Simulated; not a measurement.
**BN: a line through a two-coordinate scan**

How does the energy of BN (R3m, No. 160; 2 atoms in the cell) vary with amplitude of mode 4 (733 cm⁻¹), at amplitude of mode 6 (1401 cm⁻¹) = −0.04 Å?

Program: an electronic-structure code. Level of theory: DFT LDA+D3(BJ), scalar-relativistic, plane waves, PAW. These are calculated values, not measurements.

19 further runs of the same task are left out: 19 set aside as unsound or not needed.

## Step 1: Starting point

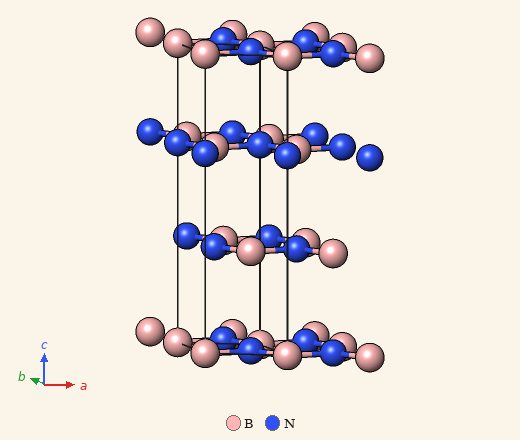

The starting structure, seen slightly off an axis (boron pink, nitrogen blue). 2×2×1 cells are drawn. Atoms on the faces are drawn again on the opposite ones. The cell drawn here is the conventional one.

As a file:

```cif
data_structure
_symmetry_space_group_name_H-M 'R3m:H'
_symmetry_Int_Tables_number 160
_cell_length_a 2.4818
_cell_length_b 2.4818
_cell_length_c 8.9443
_cell_angle_alpha 90.000
_cell_angle_beta 90.000
_cell_angle_gamma 120.000
_cell_volume 47.71
loop_
_atom_site_label
_atom_site_type_symbol
_atom_site_symmetry_multiplicity
_atom_site_Wyckoff_symbol
_atom_site_fract_x
_atom_site_fract_y
_atom_site_fract_z
_atom_site_occupancy
B1 B 3 a 0.66667 0.33333 0.33330 1
N1 N 3 a 0.66667 0.33333 0.00094 1
```

It goes back to an entry of the Materials Project, which need not be the stable form.

This cell was relaxed beforehand with the same method: volume 7.95 Å³/atom, gap on the mesh 3.78 eV.

## Step 2: The scan

The energy is mapped over two normal modes frozen in (zone-centre modes of the cell shown).

First coordinate, amplitude of mode 4 (733 cm⁻¹), largest displacement: 7 values from −0.126 Å. Second coordinate, amplitude of mode 6 (1401 cm⁻¹), largest displacement: 7 values from −0.06 Å.

Nothing else is relaxed (the cell and all other modes fixed). Energies count from the relaxed high-symmetry cell. Points are written as (first, second).

The modes come from a phonon run on the reference cell, made beforehand.

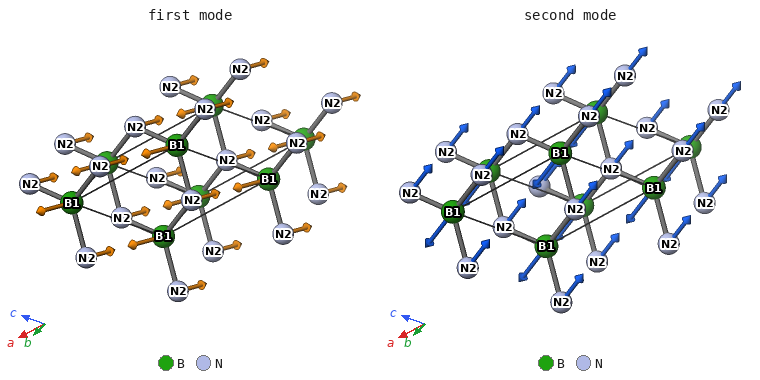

The reference structure; its two panels give the patterns of the first and the second mode as arrows.

Displacement patterns for an amplitude of 1 (Å):

| atom | x1 | y1 | z1 | x2 | y2 | z2 |
| --- | --- | --- | --- | --- | --- | --- |
| B1 | 0.000 | 0.000 | 1.000 | 0.866 | 0.500 | 0.000 |
| N2 | 0.000 | 0.000 | -0.772 | -0.668 | -0.386 | 0.000 |

## Step 3: The run at (−0.126 Å, −0.04 Å)

Contents of input.yaml:

```yaml
crystal:
  lattice:
    - [1.2409123765, 0.7164410946, 2.9814331897]
    - [-1.2409123765, 0.7164410946, 2.9814331897]
    - [0.0, -1.4328821893, 2.9814331897]
  atoms:
    - { symbol: B, position: [-0.0326607823, -0.0047450191, -0.0047450191] }
    - { symbol: "N", position: [0.357630762, 0.3360865769, 0.3360865769] }
basis:
  ecutwfc: 520.0
kpoints:
  mp_grid: { grid: [12, 12, 12] }
hamiltonian:
  xc: lda
  pseudopotentials: { kind: paw, paw: { folder: soft_1 } }
  dispersion: d3bj
scf:
  occupations: { method: gaussian, width: 0.05 }
output:
  forces: true
  stress: true
  eigenvalues: true
```

The run is started by

```sh
$ dft run input.yaml --threads 1 --pin off --max-ram 2048MiB --backend cpu --events-out ev --progress --plain --runs-dir out
```

Standard output, cut to the lines that bear on the results:

```text
Warning: <dir> the record states the generating functional pbe (its physics header spells it `PBE`), which answers neither for hamiltonian.xc's functional nor for the lda family's — results may be inconsistent (PPs are generated against a specific XC)
[...]
Warning: the engine holds no damping parameters fitted to this dispersion correction and functional, so the run takes those fitted to pbe (hamiltonian.dispersion, under Limitations)
Warning: RAYON_NUM_THREADS=1 ignored (pool sized by the plan → 1); use --threads N
[...]
Pseudopotentials: kind: paw
Pseudopotential: B, paw, valence charge 3, recommended cutoff 420 eV (normal), <dir>
Pseudopotential: N, paw, valence charge 5, recommended cutoff 420 eV (normal), <dir>
Functional definition: SPW92
[...]
Crystal: 2 atoms, lattice volume = 15.904 Å³
Basis set: ecut = 520 eV, 419 PW (Γ)
Bands: 8, of which v1, the nominal top of the filled ones, is band 4 counted from 1 (3 counted from 0)
Symmetry: 2 space group operations
Space group: Cm (ITA 8), of the structure as read, at distance tolerance 2.5e-5 Å
k-points: 476 of 1728 (time reversal used)
[...]
SCF iter   1: F=—  HF=-527.648851 eV  |F-HF|=—  |Δ(HF+E_count)|=         —  Δρ=1.56e-1  dr2=3.69e0  ethr=3.10e-3  ⟨swp⟩=4.2  Hψ=25506  notcnv=0
[...]
SCF iter   8: F=-526.256344 eV  HF=-526.256344 eV  |F-HF|=1.49e-11  |Δ(HF+E_count)|=  1.15e-10  Δρ=5.29e-7  dr2=3.11e-11  ethr=6.81e-11  ⟨swp⟩=1.1  Hψ=11705  notcnv=0
[...]
SCF converged after 8 iterations
Free energy (F): -526.256344 eV
[...]
E sigma→0 (E₀):  -526.256344 eV
Fermi energy:    7.289627 eV
[...]
--- Forces (eV/Å), atoms counted from 1 ---
  atom   1  B      2.71124780     1.56533964     2.66920929
  atom   2  N     -2.71124782    -1.56533966    -2.66919972
[...]
--- Stress (GPa, compression-positive) ---
        5.198749       8.050809      -6.119752
        8.050809      -4.097524      -3.533241
       -6.119752      -3.533241      -5.895094
  P = ⅓ Tr σ = -1.5980 GPa (-15.980 kbar)
--- Band table (eV; the first three rows and the last of 476) ---
  k-point 0: bands = ["-11.9941", "2.5356", "4.1507", "5.7193", "10.7480", "16.6519", "18.7309", "19.7693"]
[...]
```

It took 6.7 s on 1 thread of Intel Xeon 6975P-C (Granite Rapids), shared host; peak memory 0.45 GiB.

On the map this point reads 0.414 eV.

## Step 4: Point (−0.084 Å, −0.04 Å)

Edit input.yaml of step 3 so:

```diff
@@ -6,4 +6,4 @@
   atoms:
-    - { symbol: B, position: [-0.0326607823, -0.0047450191, -0.0047450191] }
-    - { symbol: "N", position: [0.357630762, 0.3360865769, 0.3360865769] }
+    - { symbol: B, position: [-0.0279650541, -4.92908e-05, -4.92908e-05] }
+    - { symbol: "N", position: [0.3540068009, 0.3324626158, 0.3324626158] }
 basis:
```

The run is started by

```sh
$ dft run input.yaml --threads 1 --pin off --max-ram 2048MiB --backend cpu --events-out ev --progress --plain --runs-dir out
```

Standard output, cut to the lines that bear on the results:

```text
Warning: <dir> the record states the generating functional pbe (its physics header spells it `PBE`), which answers neither for hamiltonian.xc's functional nor for the lda family's — results may be inconsistent (PPs are generated against a specific XC)
[...]
Warning: the engine holds no damping parameters fitted to this dispersion correction and functional, so the run takes those fitted to pbe (hamiltonian.dispersion, under Limitations)
Warning: RAYON_NUM_THREADS=1 ignored (pool sized by the plan → 1); use --threads N
[...]
[... 4 set-up lines as earlier in the session ...]
[...]
Crystal: 2 atoms, lattice volume = 15.904 Å³
Basis set: ecut = 520 eV, 419 PW (Γ)
Bands: 8, of which v1, the nominal top of the filled ones, is band 4 counted from 1 (3 counted from 0)
[... 2 set-up lines as earlier in the session ...]
k-points: 476 of 1728 (time reversal used)
[...]
SCF iter   1: F=—  HF=-527.849212 eV  |F-HF|=—  |Δ(HF+E_count)|=         —  Δρ=1.58e-1  dr2=3.74e0  ethr=3.10e-3  ⟨swp⟩=4.2  Hψ=25567  notcnv=0
[...]
SCF iter   8: F=-526.420919 eV  HF=-526.420919 eV  |F-HF|=3.79e-11  |Δ(HF+E_count)|=  4.45e-10  Δρ=9.16e-7  dr2=6.77e-11  ethr=7.71e-11  ⟨swp⟩=1.3  Hψ=11727  notcnv=0
[...]
SCF converged after 8 iterations
Free energy (F): -526.420919 eV
[...]
E sigma→0 (E₀):  -526.420919 eV
Fermi energy:    7.390989 eV
[...]
--- Forces (eV/Å), atoms counted from 1 ---
  atom   1  B      2.88233605     1.66411749     1.75795710
  atom   2  N     -2.88233938    -1.66411942    -1.75796140
[...]
--- Stress (GPa, compression-positive) ---
        7.353788       9.031545      -4.250828
        9.031545      -3.074941      -2.454217
       -4.250828      -2.454217      -2.001823
  P = ⅓ Tr σ = 0.7590 GPa (7.590 kbar)
--- Band table (eV; the first three rows and the last of 476) ---
  k-point 0: bands = ["-12.0565", "2.3989", "3.9214", "5.5354", "11.2522", "16.6068", "18.7659", "19.5670"]
[...]
```

Wall time 5.9 s (1 thread of Intel Xeon 6975P-C (Granite Rapids), shared host); peak memory 0.46 GiB.

That is 0.249 eV from the zero.

## Step 5: Grid point (−0.042 Å, −0.04 Å)

Edit input.yaml of step 4 so:

```diff
@@ -6,4 +6,4 @@
   atoms:
-    - { symbol: B, position: [-0.0279650541, -4.92908e-05, -4.92908e-05] }
-    - { symbol: "N", position: [0.3540068009, 0.3324626158, 0.3324626158] }
+    - { symbol: B, position: [-0.0232693259, 0.0046464374, 0.0046464374] }
+    - { symbol: "N", position: [0.3503828399, 0.3288386548, 0.3288386548] }
 basis:
```

The run is started by

```sh
$ dft run input.yaml --threads 1 --pin off --max-ram 2048MiB --backend cpu --events-out ev --progress --plain --runs-dir out
```

Standard output, cut to the lines that bear on the results:

```text
[...]
SCF converged after 8 iterations
Free energy (F): -526.518559 eV
[...]
E sigma→0 (E₀):  -526.518559 eV
Fermi energy:    7.480265 eV
[...]
--- Forces (eV/Å), atoms counted from 1 ---
  atom   1  B      2.98777400     1.72499212     0.86999197
  atom   2  N     -2.98777792    -1.72499439    -0.86999824
[...]
--- Stress (GPa, compression-positive) ---
        8.817686       9.638368      -2.117425
        9.638368      -2.311742      -1.222496
       -2.117425      -1.222496      -0.046448
  P = ⅓ Tr σ = 2.1532 GPa (21.532 kbar)
--- Band table (eV; the first three rows and the last of 476) ---
  k-point 0: bands = ["-12.0933", "2.3180", "3.7854", "5.4268", "11.5806", "16.5711", "18.7833", "19.3568"]
[...]
```

Run time: 6.2 s. Hardware: 1 thread of Intel Xeon 6975P-C (Granite Rapids), shared host; peak memory 0.45 GiB.

That is 0.151 eV from the zero.

## Step 6: Point (0.000 Å, −0.04 Å)

Edit input.yaml of step 5 so:

```diff
@@ -6,4 +6,4 @@
   atoms:
-    - { symbol: B, position: [-0.0232693259, 0.0046464374, 0.0046464374] }
-    - { symbol: "N", position: [0.3503828399, 0.3288386548, 0.3288386548] }
+    - { symbol: B, position: [-0.0185735977, 0.0093421656, 0.0093421656] }
+    - { symbol: "N", position: [0.3467588789, 0.3252146938, 0.3252146938] }
 basis:
```

The run is started by

```sh
$ dft run input.yaml --threads 1 --pin off --max-ram 2048MiB --backend cpu --events-out ev --progress --plain --runs-dir out
```

Standard output, cut to the lines that bear on the results:

```text
[...]
SCF converged after 8 iterations
Free energy (F): -526.550901 eV
[...]
E sigma→0 (E₀):  -526.550901 eV
Fermi energy:    7.553086 eV
[...]
--- Forces (eV/Å), atoms counted from 1 ---
  atom   1  B      3.02079002     1.74405393     0.00224416
  atom   2  N     -3.02079046    -1.74405419    -0.00222930
[...]
--- Stress (GPa, compression-positive) ---
        9.410768       9.820022       0.132906
        9.820022      -1.928417       0.076733
        0.132906       0.076733      -0.004615
  P = ⅓ Tr σ = 2.4926 GPa (24.926 kbar)
--- Band table (eV; the first three rows and the last of 476) ---
  k-point 0: bands = ["-12.1052", "2.2975", "3.7476", "5.3974", "11.6778", "16.5454", "18.7656", "19.2315"]
[...]
```

Run time: 5.9 s. Hardware: 1 thread of Intel Xeon 6975P-C (Granite Rapids), shared host; peak memory 0.45 GiB.

Energy on the map's scale: 0.119 eV.

(Part 1 of 2 ends here.)
